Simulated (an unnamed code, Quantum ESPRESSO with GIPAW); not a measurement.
**1H and 17O NMR of RbHO, calculated**

Aim: the magnetic shielding tensor of every site in RbHO and the field gradients at its nuclei.

Method: DFT, PBEsol, plane-wave PAW (pslibrary 1.0.0 recipes), scalar-relativistic, GIPAW; a patched development version of the program, in Quantum ESPRESSO with GIPAW 8.0dev (patched build).

## Step 1: Set-up

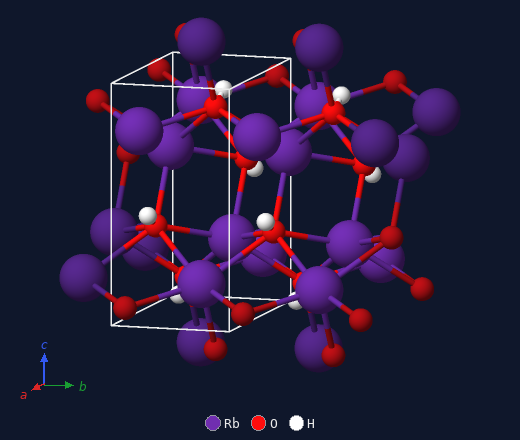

Start, viewed slightly off an axis; rubidium purple, oxygen red, hydrogen white. 1×2×1 cells are drawn. Some periodic images of atoms are drawn too.

The cell is a computed entry of the Materials Project; it need not be the form that is stable at ambient conditions.

This structure had its atoms relaxed beforehand (DFT, PBEsol, plane-wave PAW, default files (PAW set soft_2), scalar-relativistic, the unnamed code), starting from the database entry, since shieldings follow bond lengths closely.

## Step 2: Ground state

First the ground state. The response equations take the occupied wavefunctions as exact, so conv_thr is set much tighter than for an energy. No empty states are asked for: the response is solved without them. The mesh has a spacing of 0.26 Å⁻¹ at most. The PAW files were made with ld1.x from the pslibrary 1.0.0 recipes, with GIPAW reconstruction switched on.

Contents of scf.in:

```
&control
  calculation = 'scf'
  prefix = 'x'
  outdir = './tmp/'
  pseudo_dir = './'
/
&system
  ibrav = 0
  nat = 12
  ntyp = 3
  ecutwfc = 55
  ecutrho = 330
  nbnd = 32
/
&electrons
  conv_thr = 1.0d-10
  mixing_beta = 0.7
  electron_maxstep = 100
/
ATOMIC_SPECIES
  Rb 85.468 Rb.pbesol-spn-kjpaw_psl.1.0.0-gipaw.UPF
  O 15.999 O.pbesol-n-kjpaw_psl.1.0.0-gipaw.UPF
  H 1.008 H.pbesol-kjpaw_psl.1.0.0-gipaw.UPF
CELL_PARAMETERS angstrom
  6.64732900 0.00000000 0.00000000
  0.00000000 4.06895300 0.00000000
  0.00000000 0.00000000 8.07205900
ATOMIC_POSITIONS crystal
  Rb 0.52616977 0.25000000 0.68737791
  Rb -0.02616977 0.75000000 0.18737791
  Rb 1.02616977 0.25000000 0.81262209
  Rb 0.47383023 0.75000000 0.31262209
  O 0.25703342 0.25000000 0.11178594
  O 0.24296657 0.75000000 0.61178594
  O 0.75703343 0.25000000 0.38821406
  O 0.74296657 0.75000000 0.88821406
  H 0.61342224 0.75000000 0.94440927
  H 0.88657776 0.25000000 0.44440927
  H 0.11342224 0.75000000 0.55559073
  H 0.38657776 0.25000000 0.05559073
K_POINTS automatic
  4 6 3 1 1 1
```

The run is started by

```console
> mpirun -np 4 pw.x -nk 4 -in scf.in > scf.out
```

Log:

```text
using ibrav=0 with symmetry is DISCOURAGED, use correct ibrav instead

     bravais-lattice index     =            0
     lattice parameter (alat)  =      12.5616  a.u.
     unit-cell volume          =    1473.3664 (a.u.)^3
     number of atoms/cell      =           12
     number of atomic types    =            3
     number of electrons       =        64.00
     number of Kohn-Sham states=           32
     kinetic-energy cutoff     =      55.0000  Ry
     charge density cutoff     =     330.0000  Ry
     scf convergence threshold =      1.0E-10
     mixing beta               =       0.7000
     number of iterations used =            8  plain     mixing
     Exchange-correlation= SLA-PW-PSX-PSC
                           (   1   4  10   8   0   0   0)
[...]
Rb                9.00    85.46800     Rb( 1.00)
     O                 6.00    15.99900     O ( 1.00)
     H                 1.00     1.00800     H ( 1.00)

      8 Sym. Ops., with inversion, found ( 6 have fractional translation)
[...]
number of k points=    12
[...]
Dense  grid:   149137 G-vectors     FFT dimensions: (  80,  48,  90)

     Smooth grid:    81079 G-vectors     FFT dimensions: (  60,  40,  80)

     Check: negative core charge=   -0.000003

     Initial potential from superposition of free atoms

     starting charge      63.9116, renormalised to      64.0000
     Starting wfcs are   52 randomized atomic wfcs

     Self-consistent Calculation

     iteration #  1     ecut=    55.00 Ry     beta= 0.70
     Davidson diagonalization with overlap
     ethr =  1.00E-02,  avg # of iterations =  2.0

     total energy              =   -1112.64142014 Ry
     estimated scf accuracy    <       3.11752345 Ry

     iteration #  2     ecut=    55.00 Ry     beta= 0.70
     Davidson diagonalization with overlap
     ethr =  4.87E-03,  avg # of iterations =  5.0

     total energy              =   -1113.37491135 Ry
     estimated scf accuracy    <       6.23970015 Ry

     iteration #  3     ecut=    55.00 Ry     beta= 0.70
     Davidson diagonalization with overlap
     ethr =  4.87E-03,  avg # of iterations =  4.0

     total energy              =   -1114.31267616 Ry
     estimated scf accuracy    <       0.07900692 Ry

[...]
total energy              =   -1114.40960197 Ry
[...]
iteration # 25     ecut=    55.00 Ry     beta= 0.70
     Davidson diagonalization with overlap
     ethr =  1.29E-12,  avg # of iterations =  2.0

     total energy              =   -1114.40960197 Ry
     estimated scf accuracy    <          8.5E-10 Ry

     iteration # 26     ecut=    55.00 Ry     beta= 0.70
     Davidson diagonalization with overlap
     ethr =  1.29E-12,  avg # of iterations =  4.7

     End of self-consistent calculation
     [one-electron energies left out]

!    total energy              =   -1114.40960197 Ry
     total all-electron energy =    -24440.268292 Ry
     estimated scf accuracy    <          4.2E-11 Ry

     The total energy is the sum of the following terms:
     one-electron contribution =    -116.88866411 Ry
     hartree contribution      =      88.04753154 Ry
     xc contribution           =    -109.32979758 Ry
     ewald contribution        =    -225.77815091 Ry
     one-center paw contrib.   =    -750.46052091 Ry

     convergence has been achieved in  26 iterations
[...]
JOB DONE.
```

It took 81 s on 4 MPI ranks of Arm Neoverse V1, shared host; peak memory 1.2 GiB; 5.4 min of CPU time.

It converged in 26 cycles to an estimated accuracy of 4e-11 Ry, on 12 irreducible k-points.

## Step 3: Shieldings

The job finds the current that a weak uniform field induces (applied as a long wave, q_gipaw) and the field that this current makes at each nucleus. On atoms with p or d valence electrons much of the paramagnetic part arises close to the nucleus, where the PAW partial waves rebuild the true states. pawproj makes the reconstruction use the PAW data sets' own projectors.

Contents of nmr.in:

```
&inputgipaw
  job = 'nmr'
  prefix = 'x'
  tmp_dir = './tmp/'
  restart_mode = 'from_scratch'
  verbosity = 'low'
  q_gipaw = 0.01
  spline_ps = .true.
  conv_threshold = 1.0d-11
  use_nmr_macroscopic_shape = .false.
  pawproj(1) = .true.
  pawproj(2) = .true.
  pawproj(3) = .true.
/
```

The run is started by

```console
> mpirun -np 4 gipaw.x -in nmr.in > nmr.out
```

Log:

```text
[banner, memory and clock lines left out]
[a note of our patched build left out]

     Parallelizing q-star over 1 images

     IMPORTANT: XC functional enforced from input :
     Exchange-correlation= PBESOL
                           (   1   4  10   8   0   0   0)
     Any further DFT definition will be discarded
     Please, verify this is what you really want

     Check: negative core charge=   -0.000003
[...]
projs nearly linearly dependent: l=0  n1,n2= 1, 2  s=  0.99580793
[...]
projs nearly linearly dependent: l=0  n1,n2= 1, 2  s=  0.99970544
[...]
alpha_pv=     49.7226 eV

     spline_ps is .false., expect some extrapolation errors

     q-space interpolation up to    66.00 Rydberg

     GIPAW job: nmr
     NMR macroscopic correction: no
[...]
Computing the magnetic susceptibility     isolve=0    ethr=  0.1000E-10
     Starting from scratch
     k-point #    1 of    12      pool #  1    cpu time:       1.5
[...]
End of magnetic susceptibility calculation

     f-sum rule (1st term):
           -66.7180          0.0000          0.0000
             0.0000        -66.6126          0.0000
             0.0000          0.0000        -66.6460

     f-sum rule (2nd term):
            -0.7493          0.0000          0.0000
             0.0000         -0.8543          0.0000
             0.0000          0.0000         -0.8212

     f-sum rule (should be   -67.4656):
           -67.4673          0.0000          0.0000
             0.0000        -67.4668          0.0000
             0.0000          0.0000        -67.4672

[... susceptibilities left out ...]
     Contributions to the NMR chemical shifts: -------------------------------

     Macroscopic shape contribution in ppm:                    0.00
             0.0000          0.0000          0.0000
             0.0000          0.0000          0.0000
             0.0000          0.0000          0.0000

     Core contribution in ppm:

     Atom  1  Rb  pos: (  0.526170  0.153030  0.834704)  core sigma:        3326.77
     Atom  2  Rb  pos: ( -0.026170  0.459089  0.227539)  core sigma:        3326.77
     Atom  3  Rb  pos: (  1.026170  0.153030  0.986792)  core sigma:        3326.77
     Atom  4  Rb  pos: (  0.473830  0.459089  0.379627)  core sigma:        3326.77
     Atom  5  O   pos: (  0.257033  0.153030  0.135745)  core sigma:         270.50
     Atom  6  O   pos: (  0.242967  0.459089  0.742911)  core sigma:         270.50
     Atom  7  O   pos: (  0.757033  0.153030  0.471420)  core sigma:         270.50
     Atom  8  O   pos: (  0.742967  0.459089  1.078586)  core sigma:         270.50
     Atom  9  H   pos: (  0.613422  0.459089  1.146826)  core sigma:           0.00
     Atom 10  H   pos: (  0.886578  0.153030  0.539660)  core sigma:           0.00
     Atom 11  H   pos: (  0.113422  0.459089  0.674671)  core sigma:           0.00
     Atom 12  H   pos: (  0.386578  0.153030  0.067506)  core sigma:           0.00

     Bare contribution in ppm:

     Atom  1  Rb  pos: (  0.526170  0.153030  0.834704)  bare sigma:         102.64
[...]
Atom  2  Rb  pos: ( -0.026170  0.459089  0.227539)  bare sigma:         102.64
[...]
Atom  3  Rb  pos: (  1.026170  0.153030  0.986792)  bare sigma:         102.64
[...]
Atom  4  Rb  pos: (  0.473830  0.459089  0.379627)  bare sigma:         102.64
[...]
Atom  5  O   pos: (  0.257033  0.153030  0.135745)  bare sigma:          47.03
[...]
Atom  6  O   pos: (  0.242967  0.459089  0.742911)  bare sigma:          47.03
[...]
Atom  7  O   pos: (  0.757033  0.153030  0.471420)  bare sigma:          47.03
[...]
Atom  8  O   pos: (  0.742967  0.459089  1.078586)  bare sigma:          47.03
[...]
Atom  9  H   pos: (  0.613422  0.459089  1.146826)  bare sigma:          24.34
[...]
Atom 10  H   pos: (  0.886578  0.153030  0.539660)  bare sigma:          24.34
[...]
Atom 11  H   pos: (  0.113422  0.459089  0.674671)  bare sigma:          24.34
[...]
Atom 12  H   pos: (  0.386578  0.153030  0.067506)  bare sigma:          24.34
[...]
Diamagnetic contribution in ppm:

     Atom  1  Rb  pos: (  0.526170  0.153030  0.834704)  dia sigma:         -16.03
[...]
Atom  2  Rb  pos: ( -0.026170  0.459089  0.227539)  dia sigma:         -16.03
[...]
Atom  3  Rb  pos: (  1.026170  0.153030  0.986792)  dia sigma:         -16.03
[...]
Atom  4  Rb  pos: (  0.473830  0.459089  0.379627)  dia sigma:         -16.03
[...]
Atom  5  O   pos: (  0.257033  0.153030  0.135745)  dia sigma:          17.39
[...]
Atom  6  O   pos: (  0.242967  0.459089  0.742911)  dia sigma:          17.39
[...]
Atom  7  O   pos: (  0.757033  0.153030  0.471420)  dia sigma:          17.39
[...]
Atom  8  O   pos: (  0.742967  0.459089  1.078586)  dia sigma:          17.39
[...]
Atom 11  H   pos: (  0.113422  0.459089  0.674671)  dia sigma:           1.07
[...]
Atom 12  H   pos: (  0.386578  0.153030  0.067506)  dia sigma:           1.07
[...]
Paramagnetic contribution in ppm:

     Atom  1  Rb  pos: (  0.526170  0.153030  0.834704)  para sigma:       -1149.20
[...]
Atom  2  Rb  pos: ( -0.026170  0.459089  0.227539)  para sigma:       -1149.20
[...]
Atom  3  Rb  pos: (  1.026170  0.153030  0.986792)  para sigma:       -1149.20
[...]
Atom  4  Rb  pos: (  0.473830  0.459089  0.379627)  para sigma:       -1149.20
[...]
Atom  5  O   pos: (  0.257033  0.153030  0.135745)  para sigma:          54.32
[...]
Atom  6  O   pos: (  0.242967  0.459089  0.742911)  para sigma:          54.32
[...]
Atom  7  O   pos: (  0.757033  0.153030  0.471420)  para sigma:          54.32
[...]
Atom  8  O   pos: (  0.742967  0.459089  1.078586)  para sigma:          54.32
[...]
Atom  9  H   pos: (  0.613422  0.459089  1.146826)  para sigma:           0.00
[...]
Atom 10  H   pos: (  0.886578  0.153030  0.539660)  para sigma:           0.00
[...]
Atom 11  H   pos: (  0.113422  0.459089  0.674671)  para sigma:           0.00
[...]
Atom 12  H   pos: (  0.386578  0.153030  0.067506)  para sigma:           0.00
[...]
Paramagnetic US occ-occ contribution in ppm:

     Atom  1  Rb  pos: (  0.526170  0.153030  0.834704)  para_oo sigma:          -2.01
[...]
Atom  2  Rb  pos: ( -0.026170  0.459089  0.227539)  para_oo sigma:          -2.01
[...]
Atom  3  Rb  pos: (  1.026170  0.153030  0.986792)  para_oo sigma:          -2.01
[...]
Atom  4  Rb  pos: (  0.473830  0.459089  0.379627)  para_oo sigma:          -2.01
[...]
Atom  5  O   pos: (  0.257033  0.153030  0.135745)  para_oo sigma:           0.02
[...]
Atom  6  O   pos: (  0.242967  0.459089  0.742911)  para_oo sigma:           0.02
[...]
Atom  7  O   pos: (  0.757033  0.153030  0.471420)  para_oo sigma:           0.02
[...]
Atom  8  O   pos: (  0.742967  0.459089  1.078586)  para_oo sigma:           0.02
[...]
Atom  9  H   pos: (  0.613422  0.459089  1.146826)  para_oo sigma:           0.00
[...]
Atom 10  H   pos: (  0.886578  0.153030  0.539660)  para_oo sigma:           0.00
[...]
Atom 11  H   pos: (  0.113422  0.459089  0.674671)  para_oo sigma:           0.00
[...]
Atom 12  H   pos: (  0.386578  0.153030  0.067506)  para_oo sigma:           0.00
[...]
Paramagnetic US L_R Q_R contribution in ppm:

     Atom  1  Rb  pos: (  0.526170  0.153030  0.834704)  para_lq sigma:         724.47
[...]
Atom  2  Rb  pos: ( -0.026170  0.459089  0.227539)  para_lq sigma:         724.47
[...]
Atom  3  Rb  pos: (  1.026170  0.153030  0.986792)  para_lq sigma:         724.47
[...]
Atom  4  Rb  pos: (  0.473830  0.459089  0.379627)  para_lq sigma:         724.47
[...]
Atom  5  O   pos: (  0.257033  0.153030  0.135745)  para_lq sigma:        -218.17
[...]
Atom  6  O   pos: (  0.242967  0.459089  0.742911)  para_lq sigma:        -218.17
[...]
Atom  7  O   pos: (  0.757033  0.153030  0.471420)  para_lq sigma:        -218.17
[...]
Atom  8  O   pos: (  0.742967  0.459089  1.078586)  para_lq sigma:        -218.17
[...]
Atom  9  H   pos: (  0.613422  0.459089  1.146826)  para_lq sigma:           0.00
[...]
Atom 10  H   pos: (  0.886578  0.153030  0.539660)  para_lq sigma:           0.00
[...]
Atom 11  H   pos: (  0.113422  0.459089  0.674671)  para_lq sigma:           0.00
[...]
Atom 12  H   pos: (  0.386578  0.153030  0.067506)  para_lq sigma:           0.00
[...]
Total NMR chemical shifts in ppm: ---------------------------------------
     (adopting the Simpson convention for anisotropy and asymmetry)-----------

     Atom  1  Rb  pos: (  0.526170  0.153030  0.834704)  Total sigma:        2986.64
          2994.0993         -0.0000         10.6483
            -0.0000       2968.6342         -0.0000
            10.0049          0.0000       2997.1873

     Rb      1    anisotropy:     29.17    eta:    0.8521
[...]
Atom  2  Rb  pos: ( -0.026170  0.459089  0.227539)  Total sigma:        2986.64
[... its tensor is left out ...]
     Atom  3  Rb  pos: (  1.026170  0.153030  0.986792)  Total sigma:        2986.64
[... its tensor is left out ...]
     Atom  4  Rb  pos: (  0.473830  0.459089  0.379627)  Total sigma:        2986.64
[... its tensor is left out ...]
     Atom  5  O   pos: (  0.257033  0.153030  0.135745)  Total sigma:         171.09
           147.2910          0.0000         32.8812
            -0.0000        183.3086          0.0000
            45.0804         -0.0000        182.6656

     O       5    anisotropy:    -73.37    eta:    0.5004
[...]
Atom  6  O   pos: (  0.242967  0.459089  0.742911)  Total sigma:         171.09
[... its tensor is left out ...]
     Atom  7  O   pos: (  0.757033  0.153030  0.471420)  Total sigma:         171.09
[... its tensor is left out ...]
     Atom  8  O   pos: (  0.742967  0.459089  1.078586)  Total sigma:         171.09
[... its tensor is left out ...]
     Atom  9  H   pos: (  0.613422  0.459089  1.146826)  Total sigma:          25.41
            29.2569          0.0000         -3.2810
            -0.0000         22.4742          0.0000
            -3.2332          0.0000         24.4995

     H       9    anisotropy:      8.25    eta:    0.0674
[...]
Atom 10  H   pos: (  0.886578  0.153030  0.539660)  Total sigma:          25.41
[... its tensor is left out ...]
     Atom 11  H   pos: (  0.113422  0.459089  0.674671)  Total sigma:          25.41
[... its tensor is left out ...]
     Atom 12  H   pos: (  0.386578  0.153030  0.067506)  Total sigma:          25.41
[... its tensor is left out ...]
```

Elapsed: 11 min, on 4 MPI ranks; peak memory 0.66 GiB; 45 min of CPU time.

The f-sum rule is met to 0.0017 of 67.5 (0.003 %). Converged shieldings require that this miss be small, but a small miss does not prove them.

From the symmetric part of each tensor, with principal values σ11 ≤ σ22 ≤ σ33: σ_iso is their mean, the span is σ33 − σ11 and the skew 3(σ_iso − σ22)/span. (gipaw.x prints an anisotropy in another convention.)

```tsv
site	atom no.	atoms in cell	σ_iso (ppm)	span (ppm)	skew
Rb	1	4	2987	37	0.12
O	5	4	171.1	85.6	-0.43
H	9	4	25.41	8.44	0.91
```

The macroscopic shape term is switched off. For a spherical sample the valence susceptibility of this run would add about 8 ppm to every site, a rough estimate, since the susceptibility converges slowly and lacks part of the PAW terms. Differences within the crystal don't depend on it, but shieldings of different compounds can't be compared to better than a few ppm without it.

In this run the largest span is that of O (site symmetry m), with principal values 122.2, 183.3 and 207.8 ppm. On O the least shielded direction lies 5° off its short bond to H. On H the most shielded direction lies along its short bond to O.

(Continued in part 2 of 2.)

[Banner, clock, file and message-heading lines were taken out of the pw.x and gipaw.x logs.]

[Logs are printed without paths, hosts, clocks, repeated set-up lines and the standing remarks that a program may print on its own settings, such as how far it seeks lower states.]

[Hosts, paths, dates, database ids (printed as entryN), source tags and the programs' standing remarks are cut or masked in the printed files.]

[Where no reference line passes its bar on scatter, no shift is given, so a measured shift of this compound may stand uncompared.]
